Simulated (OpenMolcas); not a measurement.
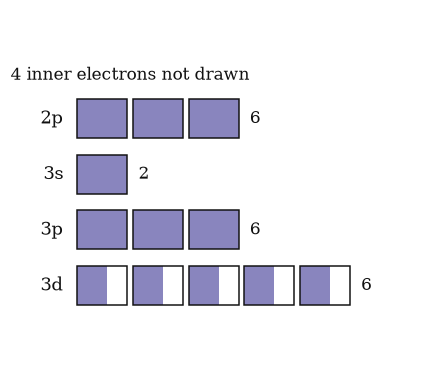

Figure 1. The outer shells of the leading configuration of the lowest level: a box for each of the 2l + 1 orbitals, shaded by the share of the shell that is filled, with the electron count at the right.

# Multiconfigurational calculation: Ni⁴⁺ (part 1 of 2)

- system: Ni⁴⁺, among 5 point charges of −1.62 e at 2.12 Å, square pyramid (C4v), axial distortion 1.19, whose field is part of the energies.
- method: state-averaged CASSCF, active space 6 electrons in the shell 3d, basis ANO-RCC-VDZP, DKH2 scalar Hamiltonian, spin-orbit coupling by RASSI with atomic mean-field integrals (OpenMolcas)

## Input
```
&GATEWAY
Coord
1

Ni 0.0 0.0 0.0
Basis=ANO-RCC-VDZP
Group=NoSym
NoMove
AngMom=0.0 0.0 0.0
AMFI
XField
5 Angstrom 0
2.120000 0.000000 0.000000 -1.620000
0.000000 2.120000 0.000000 -1.620000
-2.120000 0.000000 0.000000 -1.620000
0.000000 -2.120000 0.000000 -1.620000
0.000000 0.000000 2.522800 -1.620000
&SEWARD
&RASSCF
FileOrb=start.orb
Symmetry=1
Spin=5
nActEl=6 0 0
Inactive=9
Ras2=5
CIRoot=5 5 1
SDav=5
CIMx=300
Iter=120 100
PrWF=0.3
OrbListing=Nothing
MaxOrb=0
>>> COPY $Project.JobIph JOB001
&RASSCF
FileOrb=start.orb
Symmetry=1
Spin=3
nActEl=6 0 0
Inactive=9
Ras2=5
CIRoot=45 45 1
SDav=45
CIMx=300
Iter=120 100
PrWF=0.3
OrbListing=Nothing
MaxOrb=0
>>> COPY $Project.JobIph JOB002
&RASSCF
FileOrb=start.orb
Symmetry=1
Spin=1
nActEl=6 0 0
Inactive=9
Ras2=5
CIRoot=50 50 1
SDav=50
CIMx=300
Iter=120 100
PrWF=0.3
OrbListing=Nothing
MaxOrb=0
>>> COPY $Project.JobIph JOB003
&RASSI
NrOfJobIphs=3 5 45 50
1 2 3 4 5
1 2 3 4 5 6 7 8 9 10 11 12 13 14 15 16 17 18 19 20 21 22 23 24 25 26 27
28 29 30 31 32 33 34 35 36 37 38 39 40 41 42 43 44 45
1 2 3 4 5 6 7 8 9 10 11 12 13 14 15 16 17 18 19 20 21 22 23 24 25 26 27
28 29 30 31 32 33 34 35 36 37 38 39 40 41 42 43 44 45 46 47 48 49 50
IphNames
JOB001
JOB002
JOB003
EJob
SpinOrbit
DIPRint=1.0
SOCoupling=1000.0
Subsets=2
Property=9
'ANGMOM' 1 'ANGMOM' 2 'ANGMOM' 3 'MLTPL  1' 1 'MLTPL  1' 2 'MLTPL  1' 3
'AMFI' 1 'AMFI' 2 'AMFI' 3
SOProperty=3
'ANGMOM' 1 'ANGMOM' 2 'ANGMOM' 3
```

The file start.orb holds starting orbitals from an earlier step. A driver script formed the levels outside the program, from RASSI's spin-orbit matrix and the active-space energies, averaged over the components of each term or state.

Run as:
```bash
OMP_NUM_THREADS=1 MOLCAS_MEM=1689 MOLCAS_PROJECT=a pymolcas a.inp > a.log  # once for each step of the input, in one work folder
```

## The program's output (extracts)
```
--- SEWARD ---
Basis set label: NI.ANO-RCC...5S4P2D1F.

      Electronic valence basis set:
      ------------------
      Associated Effective Charge  28.000000 au
      Associated Actual Charge     28.000000 au
      Nuclear Model: Point charge

      Shell  nPrim  nBasis  Cartesian Spherical Contaminant
         s      21       5        X
         p      15       4        X
         d      10       2                 X
         f       6       1                 X
                  Relativistic Douglas-Kroll-Hess integrals:
                    - DKH order of Hamiltonian: 2
                    - DKH order of Properties : 0
                  Atomic mean-field integrals
--- RASSCF ---
Wave function specifications:
      -----------------------------

      Number of closed shell electrons          18
      Number of electrons in active shells       6
      Max number of holes in RAS1 space          0
      Max nr of electrons in RAS3 space          0
      Number of inactive orbitals                9
      Number of active orbitals                  5
      Number of secondary orbitals              20
      Spin quantum number                      2.0
      State symmetry                             1
Orbital specifications:
      -----------------------

      Symmetry species                           1
                                                 a
      Frozen orbitals                            0
      Inactive orbitals                          9
      Active orbitals                            5
      RAS1 orbitals                              0
      RAS2 orbitals                              5
      RAS3 orbitals                              0
      Secondary orbitals                        20
      Deleted orbitals                           0
      Number of basis functions                 34
      Number of CSFs                             5
      Number of root(s) required                 5
      Iter CI   SX   CI       RASSCF       Energy    max ROT     max BLB   max BLB  Level Ln srch  Step   QN
          iter iter root      energy       change     param      element    value   shift minimum  type update
 Nr of preliminary CI iterations:   1
      Total energies have been shifted. Add                -1000.00 au
        1   1    7    0  -521.93451453    0.00E+00  -2.11E-01*  14  27 1  8.90E-01*  0.00   0.00    SX    NO
        2   1    7    0  -522.78686543   -8.52E-01* -3.76E-02    9  22 1  4.11E-01*  0.00   0.00    SX    NO
        3   1    6    0  -522.82310746   -3.62E-02*  3.23E-02    8  21 1 -9.85E-02*  0.00   0.00    SX    NO
        4   1    6    0  -522.83043068   -7.32E-03* -1.74E-02    9  22 1  7.42E-02*  0.00   0.00    SX    NO
        5   1    6    0  -522.83266904   -2.24E-03* -6.44E-03    8  21 1 -4.12E-02*  0.00   0.63    QN   YES
        6   1    5    0  -522.83391238   -1.24E-03* -2.92E-04    8  21 1 -1.16E-03*  0.00   1.04    QN   YES
        7   1    3    0  -522.83391421   -1.83E-06*  4.14E-06    9  22 1  5.74E-05   0.00   1.00    QN   YES
        8   1    3    0  -522.83391421   -1.38E-09  -1.43E-06    9  22 1  7.14E-06   0.00   1.12    QN   YES
      Convergence after  8 iterations
        9   1    3    0  -522.83391421   -3.39E-11  -1.43E-06   12  31 1 -9.83E-07   0.00   1.12    QN   YES
      Natural orbitals and occupation numbers for root  1
      sym 1:   2.000000   1.000000   1.000000   1.000000   1.000000
      Natural orbitals and occupation numbers for root  2
      sym 1:   1.000000   2.000000   1.000000   1.000000   1.000000
      Natural orbitals and occupation numbers for root  3
      sym 1:   1.000000   1.000000   1.000000   2.000000   1.000000
::    RASSCF root number  1 Total energy:  -1522.84228590
::    RASSCF root number  2 Total energy:  -1522.84019267
::    RASSCF root number  3 Total energy:  -1522.84019267
::    RASSCF root number  4 Total energy:  -1522.82662186
::    RASSCF root number  5 Total energy:  -1522.82027793
--- RASSCF ---
Wave function specifications:
      -----------------------------

      Number of closed shell electrons          18
      Number of electrons in active shells       6
      Max number of holes in RAS1 space          0
      Max nr of electrons in RAS3 space          0
      Number of inactive orbitals                9
      Number of active orbitals                  5
      Number of secondary orbitals              20
      Spin quantum number                      1.0
      State symmetry                             1
Orbital specifications:
      -----------------------

      Symmetry species                           1
                                                 a
      Frozen orbitals                            0
      Inactive orbitals                          9
      Active orbitals                            5
      RAS1 orbitals                              0
      RAS2 orbitals                              5
      RAS3 orbitals                              0
      Secondary orbitals                        20
      Deleted orbitals                           0
      Number of basis functions                 34
      Number of CSFs                            45
      Number of root(s) required                45
      Iter CI   SX   CI       RASSCF       Energy    max ROT     max BLB   max BLB  Level Ln srch  Step   QN
          iter iter root      energy       change     param      element    value   shift minimum  type update
 Nr of preliminary CI iterations:   1
      Total energies have been shifted. Add                -1000.00 au
        1   1    6    0  -522.63040991    0.00E+00   8.63E-03   14  27 1 -2.40E-02*  0.00   0.00    SX    NO
        2   1    6    0  -522.63104634   -6.36E-04*  3.40E-03    8  21 1 -1.89E-02*  0.00   0.00    SX    NO
        3   1    6    0  -522.63116430   -1.18E-04* -2.24E-03    8  21 1  8.95E-03*  0.00   0.00    SX    NO
        4   1    5    0  -522.63120412   -3.98E-05* -1.31E-03    8  21 1 -5.63E-03*  0.00   0.00    SX    NO
        5   1    5    0  -522.63121833   -1.42E-05*  4.90E-04    8  21 1  3.32E-03*  0.00   0.63    QN   YES
        6   1    3    0  -522.63122616   -7.83E-06* -1.04E-06   14  27 1 -4.33E-06   0.00   1.00    QN   YES
        7   1    2    0  -522.63122616   -2.32E-11  -4.01E-08    7  22 1 -2.46E-07   0.00   1.00    QN   YES
      Convergence after  7 iterations
        8   1    2    0  -522.63122616   -2.05E-12  -4.01E-08   14  33 1 -5.83E-08   0.00   1.00    QN   YES
      Natural orbitals and occupation numbers for root  1
      sym 1:   0.992655   1.411389   1.256186   1.576692   0.763079
      Natural orbitals and occupation numbers for root  2
      sym 1:   1.256186   1.576692   0.992655   1.411389   0.763079
      Natural orbitals and occupation numbers for root  3
      sym 1:   1.726297   1.023820   1.538848   1.023820   0.687216
::    RASSCF root number  1 Total energy:  -1522.70759908
::    RASSCF root number  2 Total energy:  -1522.70759908
::    RASSCF root number  3 Total energy:  -1522.70541923
::    RASSCF root number  4 Total energy:  -1522.70417084
::    RASSCF root number  5 Total energy:  -1522.70396564
::    RASSCF root number  6 Total energy:  -1522.70396564
::    RASSCF root number  7 Total energy:  -1522.70374893
::    RASSCF root number  8 Total energy:  -1522.70140796
::    RASSCF root number  9 Total energy:  -1522.70117719
::    RASSCF root number 10 Total energy:  -1522.70117719
::    RASSCF root number 11 Total energy:  -1522.70093838
::    RASSCF root number 12 Total energy:  -1522.68987400
::    RASSCF root number 13 Total energy:  -1522.68987400
::    RASSCF root number 14 Total energy:  -1522.68785128
::    RASSCF root number 15 Total energy:  -1522.68510903
::    RASSCF root number 16 Total energy:  -1522.68278519
::    RASSCF root number 17 Total energy:  -1522.68143911
::    RASSCF root number 18 Total energy:  -1522.68143911
::    RASSCF root number 19 Total energy:  -1522.68043987
::    RASSCF root number 20 Total energy:  -1522.68021507
::    RASSCF root number 21 Total energy:  -1522.68021507
::    RASSCF root number 22 Total energy:  -1522.66887318
::    RASSCF root number 23 Total energy:  -1522.66826229
::    RASSCF root number 24 Total energy:  -1522.66826229
::    RASSCF root number 25 Total energy:  -1522.66818662
::    RASSCF root number 26 Total energy:  -1522.66450232
::    RASSCF root number 27 Total energy:  -1522.66441136
::    RASSCF root number 28 Total energy:  -1522.66441136
::    RASSCF root number 29 Total energy:  -1522.66265079
::    RASSCF root number 30 Total energy:  -1522.66248096
--- RASSCF ---
Wave function specifications:
      -----------------------------

      Number of closed shell electrons          18
      Number of electrons in active shells       6
      Max number of holes in RAS1 space          0
      Max nr of electrons in RAS3 space          0
      Number of inactive orbitals                9
      Number of active orbitals                  5
      Number of secondary orbitals              20
      Spin quantum number                      0.0
      State symmetry                             1
Orbital specifications:
      -----------------------

      Symmetry species                           1
                                                 a
      Frozen orbitals                            0
      Inactive orbitals                          9
      Active orbitals                            5
      RAS1 orbitals                              0
      RAS2 orbitals                              5
      RAS3 orbitals                              0
      Secondary orbitals                        20
      Deleted orbitals                           0
      Number of basis functions                 34
      Number of CSFs                            50
      Number of root(s) required                50
      Iter CI   SX   CI       RASSCF       Energy    max ROT     max BLB   max BLB  Level Ln srch  Step   QN
          iter iter root      energy       change     param      element    value   shift minimum  type update
 Nr of preliminary CI iterations:   1
      Total energies have been shifted. Add                -1000.00 au
        1   1    6    0  -522.53029041    0.00E+00  -3.81E-03   14  27 1 -1.07E-02*  0.00   0.00    SX    NO
        2   1    6    0  -522.53044949   -1.59E-04* -1.55E-03    7  22 1 -9.47E-03*  0.00   0.00    SX    NO
        3   1    5    0  -522.53047899   -2.95E-05* -1.01E-03    7  22 1  4.50E-03*  0.00   0.00    SX    NO
        4   1    5    0  -522.53048904   -1.00E-05* -5.94E-04    7  22 1 -2.84E-03*  0.00   0.00    SX    NO
        5   1    5    0  -522.53049263   -3.59E-06* -2.23E-04    7  22 1  1.68E-03*  0.00   0.63    QN   YES
        6   1    2    0  -522.53049462   -1.99E-06*  3.09E-07   14  27 1 -1.18E-06   0.00   1.00    QN   YES
        7   1    2    0  -522.53049462   -1.36E-12  -2.88E-08    7  22 1 -1.62E-07   0.00   0.65    QN   YES
      Convergence after  7 iterations
        8   1    2    0  -522.53049462   -3.18E-12  -2.88E-08   11  32 1 -3.36E-08   0.00   0.65    QN   YES
      Natural orbitals and occupation numbers for root  1
      sym 1:   1.000571   1.161041   1.993434   1.000571   0.844382
      Natural orbitals and occupation numbers for root  2
      sym 1:   1.000020   1.138578   1.993515   1.000020   0.867866
      Natural orbitals and occupation numbers for root  3
      sym 1:   1.281642   1.592702   1.402929   0.989709   0.733018
::    RASSCF root number  1 Total energy:  -1522.64449681
::    RASSCF root number  2 Total energy:  -1522.64445665
::    RASSCF root number  3 Total energy:  -1522.64249761
::    RASSCF root number  4 Total energy:  -1522.64249761
::    RASSCF root number  5 Total energy:  -1522.64072473
::    RASSCF root number  6 Total energy:  -1522.63902352
::    RASSCF root number  7 Total energy:  -1522.63667956
::    RASSCF root number  8 Total energy:  -1522.63667956
::    RASSCF root number  9 Total energy:  -1522.63456849
::    RASSCF root number 10 Total energy:  -1522.63347202
::    RASSCF root number 11 Total energy:  -1522.63273285
::    RASSCF root number 12 Total energy:  -1522.63273285
::    RASSCF root number 13 Total energy:  -1522.63263874
::    RASSCF root number 14 Total energy:  -1522.62578003
::    RASSCF root number 15 Total energy:  -1522.62535713
::    RASSCF root number 16 Total energy:  -1522.62535713
::    RASSCF root number 17 Total energy:  -1522.62417758
::    RASSCF root number 18 Total energy:  -1522.62293697
::    RASSCF root number 19 Total energy:  -1522.62137055
::    RASSCF root number 20 Total energy:  -1522.62137055
::    RASSCF root number 21 Total energy:  -1522.62101461
::    RASSCF root number 22 Total energy:  -1522.62090998
::    RASSCF root number 23 Total energy:  -1522.59352246
::    RASSCF root number 24 Total energy:  -1522.58392876
::    RASSCF root number 25 Total energy:  -1522.57785697
::    RASSCF root number 26 Total energy:  -1522.57172662
::    RASSCF root number 27 Total energy:  -1522.57172662
::    RASSCF root number 28 Total energy:  -1522.56229908
::    RASSCF root number 29 Total energy:  -1522.54555339
::    RASSCF root number 30 Total energy:  -1522.54555339
```

(Continued in part 2.) Outcome of the run: converged.

The OpenMolcas run behind this took 21 s (wall time) on one thread of Arm Neoverse V2. The host was shared with other jobs.
